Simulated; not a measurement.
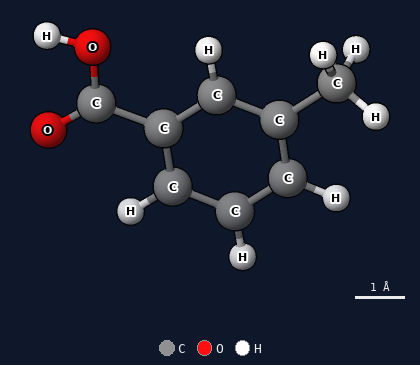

Fig. 1: The starting structure (ball-and-stick view, seen at a tilt). Bond lengths as drawn: C–C 1.38 to 1.50 Å, C–H 1.08 to 1.09 Å, C–O 1.20 to 1.35 Å and H–O 0.97 Å.

## Run report: C8H8O2, molecular dynamics (part 1 of 2)

The run: molecular dynamics of C8H8O2. Method and program: RKS PBE-d3bj/6-31G*.

The geometry comes from this level: PBE0-D4/def2-TZVP.

### The program's output
```
Functional definition: PBE
  name "PBE"
  cite "Perdew, Burke & Ernzerhof, Phys. Rev. Lett. 77, 3865 (1996) doi:10.1103/PhysRevLett.77.3865"
  parent pbe
  parameter kappa = 0.804
  parameter beta = 0.06672455060314922
  exchange = pbe_x(kappa = kappa, mu = beta*pi^2/3)
  correlation = pbe_c(beta = beta)
1926 factors; their error is unknown
mean field evaluation 1: about -12491.5408 eV, gradient 8.1e1 eV
mean field evaluation 2: about -12474.0522 eV, gradient 1.2e2 eV
mean field evaluation 4: about -12505.8128 eV, gradient 1.0e1 eV
mean field evaluation 8: about -12506.0099 eV, gradient 1.9e-1 eV
mean field evaluation 16: about -12505.8516 eV, gradient 2.9e-3 eV
mean field -12505.85155094 eV, -459.5815677266 hartree, gradient 4.9e-5 eV, S^2 0.000000; 0 other end points of the search recorded, 0 dependent functions left out
the calculation of the forces begins
reference -12505.85158025 eV, -459.5815688036 hartree; 36, 36 occupied and 130, 130 virtual orbitals, 1926 factors
md step     0: t =     0.00 fs  T =  1000.0 K  F+E_penalty+E_count = -12506.36002682 eV  E_kin = 2.068160 eV  conserved = -12504.29186684 eV  (33 SCF iters)
these checks for a lower state are left out or cut short: starts, cluster_reference, orbital_swaps, neighbouring_geometries, increment
1926 factors; their error is unknown
mean field -12505.83192166 eV, -459.5808463637 hartree, gradient 1.7e-5 eV, S^2 0.000000; 0 other end points of the search recorded, 0 dependent functions left out
[... from here on the field's lines of each further geometry are left out, up to the last ...]
md step     1: t =     0.50 fs  T =   990.4 K  F+E_penalty+E_count = -12506.34020907 eV  E_kin = 2.048311 eV  conserved = -12504.29189835 eV  (33 SCF iters, 3 dispersion substeps)
md step     2: t =     1.00 fs  T =   953.3 K  F+E_penalty+E_count = -12506.26293498 eV  E_kin = 1.971667 eV  conserved = -12504.29126985 eV  (33 SCF iters, 3 dispersion substeps)
md step     3: t =     1.50 fs  T =   893.4 K  F+E_penalty+E_count = -12506.13785219 eV  E_kin = 1.847631 eV  conserved = -12504.29022831 eV  (33 SCF iters, 3 dispersion substeps)
md step     4: t =     2.00 fs  T =   818.2 K  F+E_penalty+E_count = -12505.98130836 eV  E_kin = 1.692267 eV  conserved = -12504.28906399 eV  (33 SCF iters, 3 dispersion substeps)
md step     5: t =     2.50 fs  T =   736.9 K  F+E_penalty+E_count = -12505.81192220 eV  E_kin = 1.523983 eV  conserved = -12504.28799020 eV  (34 SCF iters, 3 dispersion substeps)
md step     6: t =     3.00 fs  T =   657.6 K  F+E_penalty+E_count = -12505.64712630 eV  E_kin = 1.360099 eV  conserved = -12504.28712245 eV  (34 SCF iters, 3 dispersion substeps)
md step     7: t =     3.50 fs  T =   587.4 K  F+E_penalty+E_count = -12505.50113382 eV  E_kin = 1.214771 eV  conserved = -12504.28651985 eV  (34 SCF iters, 3 dispersion substeps)
md step     8: t =     4.00 fs  T =   530.8 K  F+E_penalty+E_count = -12505.38381793 eV  E_kin = 1.097824 eV  conserved = -12504.28622917 eV  (34 SCF iters, 3 dispersion substeps)
md step     9: t =     4.50 fs  T =   490.3 K  F+E_penalty+E_count = -12505.29991580 eV  E_kin = 1.013959 eV  conserved = -12504.28628883 eV  (34 SCF iters, 3 dispersion substeps)
md step    10: t =     5.00 fs  T =   465.3 K  F+E_penalty+E_count = -12505.24849742 eV  E_kin = 0.962248 eV  conserved = -12504.28669780 eV  (34 SCF iters, 3 dispersion substeps)
md step    11: t =     5.50 fs  T =   452.7 K  F+E_penalty+E_count = -12505.22314393 eV  E_kin = 0.936354 eV  conserved = -12504.28737478 eV  (34 SCF iters, 3 dispersion substeps)
md step    12: t =     6.00 fs  T =   447.8 K  F+E_penalty+E_count = -12505.21342141 eV  E_kin = 0.926033 eV  conserved = -12504.28813209 eV  (34 SCF iters, 3 dispersion substeps)
md step    13: t =     6.50 fs  T =   444.9 K  F+E_penalty+E_count = -12505.20796457 eV  E_kin = 0.920200 eV  conserved = -12504.28869242 eV  (34 SCF iters, 3 dispersion substeps)
md step    14: t =     7.00 fs  T =   440.6 K  F+E_penalty+E_count = -12505.19880707 eV  E_kin = 0.911170 eV  conserved = -12504.28877296 eV  (34 SCF iters, 3 dispersion substeps)
md step    15: t =     7.50 fs  T =   434.6 K  F+E_penalty+E_count = -12505.18559282 eV  E_kin = 0.898724 eV  conserved = -12504.28823527 eV  (34 SCF iters, 3 dispersion substeps)
md step    16: t =     8.00 fs  T =   431.2 K  F+E_penalty+E_count = -12505.17737607 eV  E_kin = 0.891751 eV  conserved = -12504.28724433 eV  (34 SCF iters, 3 dispersion substeps)
md step    17: t =     8.50 fs  T =   437.8 K  F+E_penalty+E_count = -12505.18974626 eV  E_kin = 0.905341 eV  conserved = -12504.28630526 eV  (34 SCF iters, 3 dispersion substeps)
md step    18: t =     9.00 fs  T =   460.9 K  F+E_penalty+E_count = -12505.23697919 eV  E_kin = 0.953138 eV  conserved = -12504.28605705 eV  (34 SCF iters, 3 dispersion substeps)
md step    19: t =     9.50 fs  T =   502.0 K  F+E_penalty+E_count = -12505.32252249 eV  E_kin = 1.038243 eV  conserved = -12504.28686089 eV  (55 SCF iters, 3 dispersion substeps)
the calculation of the forces begins
reference -12504.92176970 eV, -459.5473988962 hartree; 36, 36 occupied and 130, 130 virtual orbitals, 1926 factors
1926 factors; their error is unknown
mean field evaluation 192: about -12505.0938 eV, gradient 5.0e-1 eV
mean field -12504.92174051 eV, -459.5473978235 hartree, gradient 1.6e-5 eV, S^2 0.000000; 1 other end points of the search recorded, 0 dependent functions left out
the calculation of the forces begins
reference -12504.92176970 eV, -459.5473988962 hartree; 36, 36 occupied and 130, 130 virtual orbitals, 1926 factors
md step    20: t =    10.00 fs  T =   555.3 K  F+E_penalty+E_count = -12505.43384505 eV  E_kin = 1.148368 eV  conserved = -12504.28848772 eV  (55 SCF iters, 3 dispersion substeps)
```

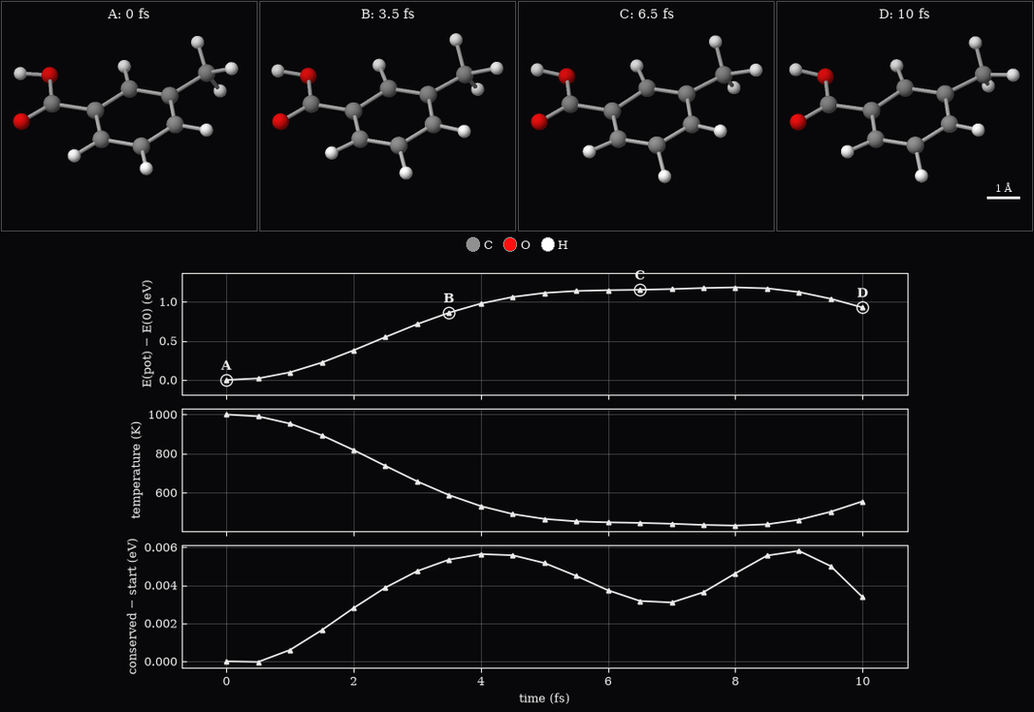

Fig. 2: Frames of the molecular dynamics (ball-and-stick, seen at a tilt) above the curves, on which the letters mark them. The trajectory kept here has 21 frames over 10 fs. The temperature starts at 1000 K, ranges from 431 to 1000 K and averages 461 K over the second half. The potential energy ends 0.926 eV above its first value. The conserved quantity stays within 0.0058 eV. After an unweighted best fit of the last frame on the first, the root-mean-square displacement is 0.18 Å, and H11 has moved furthest (0.33 Å).

```
Total energy: -12505.43387424 eV, -459.5662183907 hartree
Atom 0 at     2.078367    -1.451172    -0.857750 Å, force     1.027210     1.397600     1.833481 eV/Å
Atom 1 at     0.818528    -0.742721    -0.610224 Å, force    -0.820999     0.743357    -0.910685 eV/Å
Atom 2 at    -0.083845    -0.609310    -1.697276 Å, force    -0.119146    -0.090260     1.349124 eV/Å
Atom 3 at    -1.261199     0.100045    -1.571194 Å, force     0.278019     1.676287    -0.500412 eV/Å
Atom 4 at    -1.549415     0.759868    -0.385668 Å, force    -0.492937    -0.718738    -0.640341 eV/Å
Atom 5 at    -0.665184     0.655950     0.660753 Å, force     0.738176    -0.495850     0.047043 eV/Å
Atom 6 at    -1.138519     1.289077     1.859393 Å, force    -0.634638     0.839644     1.010686 eV/Å
Atom 7 at    -2.222859     1.860157     1.978737 Å, force     0.193937    -0.135779     0.386725 eV/Å
Atom 8 at    -0.238868     1.186790     2.865733 Å, force     0.414411    -0.273055     0.540567 eV/Å
Atom 9 at     0.564571    -0.040244     0.602480 Å, force    -1.522441    -0.429717    -1.799240 eV/Å
Atom 10 at     2.294392    -2.064596    -1.674245 Å, force    -0.490702    -1.062899    -2.043508 eV/Å
Atom 11 at     2.220476    -2.035976     0.007273 Å, force     0.684118    -1.343384     1.481517 eV/Å
Atom 12 at     2.894552    -0.724284    -0.811594 Å, force     0.413825     0.299111    -0.068341 eV/Å
Atom 13 at     0.021760    -1.119848    -2.628894 Å, force     0.842595    -0.486850    -0.804737 eV/Å
Atom 14 at    -1.671376     0.522154    -2.482763 Å, force    -1.023758    -0.689716    -0.430992 eV/Å
Atom 15 at    -2.506403     1.219036    -0.182958 Å, force    -0.239985     0.582169    -0.185172 eV/Å
Atom 16 at    -0.705949     1.454303     3.676941 Å, force    -0.179805     0.388358     0.348395 eV/Å
Atom 17 at     1.124663    -0.071819     1.512429 Å, force     0.932120    -0.200278     0.385889 eV/Å
Dipole moment:     0.421580    -0.292022    -0.067344 e Å
```

### Trajectory as extended XYZ (Å, eV, eV/Å), 12 of the 21 frames kept, from step=0 to step=20
```
18
Properties=species:S:1:pos:R:3:forces:R:3 step=0 time_fs=0.0 energy=-12506.36003 temperature=1000.0
C     2.1257   -1.4273   -0.7684   -0.0500   0.0170   0.0044
C     0.8240   -0.6956   -0.6467    0.3272  -0.1989  -0.0167
C    -0.0481   -0.6006   -1.7278    0.0569  -0.1582  -0.3477
C    -1.2420    0.0994   -1.6297   -0.2244   0.0247  -0.2995
C    -1.5878    0.7179   -0.4426   -0.3316   0.1813  -0.0139
C    -0.7298    0.6294    0.6482   -0.0188   0.1560   0.3902
C    -1.1358    1.2983    1.9041    0.7689  -0.6129  -0.5219
O    -2.1570    1.9182    2.0536   -1.7362   1.0355   0.1999
O    -0.2391    1.1518    2.8969    1.1436  -0.6053   0.0833
C     0.4655   -0.0740    0.5429    0.2226  -0.0391   0.2521
H     2.0577   -2.2428   -1.4906    0.0077  -0.2876  -0.2503
H     2.4378   -1.8446    0.1904    0.1365  -0.1487   0.3222
H     2.9200   -0.7552   -1.1073    0.2977   0.2032  -0.1167
H     0.2125   -1.0865   -2.6627    0.0980  -0.1743  -0.3291
H    -1.9055    0.1574   -2.4847   -0.2392   0.0192  -0.3082
H    -2.5142    1.2682   -0.3363   -0.3236   0.1969   0.0531
H    -0.6046    1.6232    3.6576   -0.3655   0.4132   0.5957
H     1.1209   -0.1370    1.4032    0.2302  -0.0220   0.3032
18
Properties=species:S:1:pos:R:3:forces:R:3 step=2 time_fs=1.0 energy=-12506.26294 temperature=953.3
C     2.1086   -1.4216   -0.7805    1.3536  -1.3672   0.5659
C     0.8273   -0.7007   -0.6370   -0.1076  -0.2303  -0.7582
C    -0.0510   -0.5997   -1.7237    0.0243  -0.4124  -0.6811
C    -1.2466    0.0984   -1.6172    0.5588  -0.0811  -0.3326
C    -1.5768    0.7196   -0.4382   -0.8944   0.3862   0.1578
C    -0.7317    0.6360    0.6480    0.9492  -0.3623   0.4333
C    -1.1341    1.2958    1.8984    0.4376  -0.3358  -0.3108
O    -2.1608    1.9109    2.0456   -1.6944   0.9763   0.2019
O    -0.2422    1.1563    2.8907    1.1759  -0.4708   0.5970
C     0.4792   -0.0734    0.5440   -0.1012   0.3718   1.1618
H     2.1297   -2.2616   -1.5220   -0.3914   0.4594   0.2463
H     2.4165   -1.8855    0.2031   -0.1075   0.3825  -0.6329
H     2.9319   -0.7550   -1.0884    0.0531   0.1542   0.0616
H     0.1724   -1.0989   -2.6864    0.1419   0.1409   0.3739
H    -1.8529    0.2128   -2.4873   -0.7651  -0.0176  -0.7376
H    -2.5115    1.2502   -0.3106   -0.3426   0.2838  -0.0347
H    -0.6091    1.6036    3.6781   -0.2455   0.1990   0.0960
H     1.1153   -0.1214    1.4461   -0.0446  -0.0768  -0.4076
18
Properties=species:S:1:pos:R:3:forces:R:3 step=4 time_fs=2.0 energy=-12505.98131 temperature=818.2
C     2.0927   -1.4170   -0.7922    2.7659  -2.4671   0.8404
C     0.8306   -0.7059   -0.6279   -0.5877  -0.1885  -1.3935
C    -0.0539   -0.5992   -1.7202   -0.0538  -0.6154  -0.8941
C    -1.2507    0.0973   -1.6050    0.9662  -0.1475  -0.7758
C    -1.5665    0.7216   -0.4336   -1.5351   0.6350   0.3298
C    -0.7328    0.6424    0.6480    1.8218  -0.8260   0.4702
C    -1.1321    1.2930    1.8924    0.0055   0.0040  -0.0454
O    -2.1656    1.9042    2.0377   -1.5240   0.8442   0.1902
O    -0.2446    1.1605    2.8848    1.1307  -0.2949   1.2008
C     0.4929   -0.0726    0.5460   -0.4438   0.7293   1.8912
H     2.1980   -2.2760   -1.5511   -0.8358   1.0655   0.6500
H     2.3942   -1.9229    0.2099   -0.2293   0.7699  -1.2330
H     2.9443   -0.7534   -1.0690   -0.2462   0.0563   0.2228
H     0.1338   -1.1100   -2.7067    0.2387   0.3879   0.9279
H    -1.8075    0.2681   -2.4966   -0.9485  -0.0764  -0.7500
H    -2.5120    1.2348   -0.2852   -0.2390   0.3039  -0.1360
H    -0.6159    1.5859    3.6996   -0.0748  -0.0384  -0.5045
H     1.1094   -0.1065    1.4852   -0.2107  -0.1418  -0.9910
18
Properties=species:S:1:pos:R:3:forces:R:3 step=5 time_fs=2.5 energy=-12505.81192 temperature=736.9
C     2.0855   -1.4154   -0.7979    3.4044  -2.8604   0.9148
C     0.8321   -0.7085   -0.6238   -0.8306  -0.1395  -1.6540
C    -0.0553   -0.5991   -1.7187   -0.1046  -0.6815  -0.9225
C    -1.2525    0.0967   -1.5991    1.0247  -0.1295  -1.1653
C    -1.5618    0.7228   -0.4312   -1.8551   0.7577   0.4089
C    -0.7329    0.6454    0.6482    2.2015  -1.0272   0.4835
C    -1.1310    1.2916    1.8894   -0.2278   0.1831   0.0979
O    -2.1683    1.9010    2.0338   -1.4021   0.7590   0.1823
O    -0.2456    1.1625    2.8821    1.1070  -0.2312   1.4547
C     0.4996   -0.0719    0.5475   -0.6289   0.8741   2.1315
H     2.2294   -2.2797   -1.5635   -1.0497   1.2710   0.7770
H     2.3823   -1.9391    0.2092   -0.2458   0.8941  -1.3940
H     2.9498   -0.7523   -1.0586   -0.3873   0.0087   0.2851
H     0.1153   -1.1143   -2.7138    0.3052   0.4664   1.1108
H    -1.7881    0.2955   -2.5040   -0.9165  -0.1430  -0.5707
H    -2.5131    1.2282   -0.2729   -0.1551   0.2973  -0.1891
H    -0.6197    1.5770    3.7088   -0.0032  -0.1235  -0.7580
H     1.1057   -0.0996    1.5016   -0.2360  -0.1754  -1.1930
```

The run behind this (18 atoms in its input) needed 79 s on 2 threads of AMD EPYC 7R13. Command: `dft run in.yaml --threads 2 --pin off --events-out ev --progress --plain --max-ram 20480MiB --backend cpu`. The host was shared with other jobs. The program was a development build.
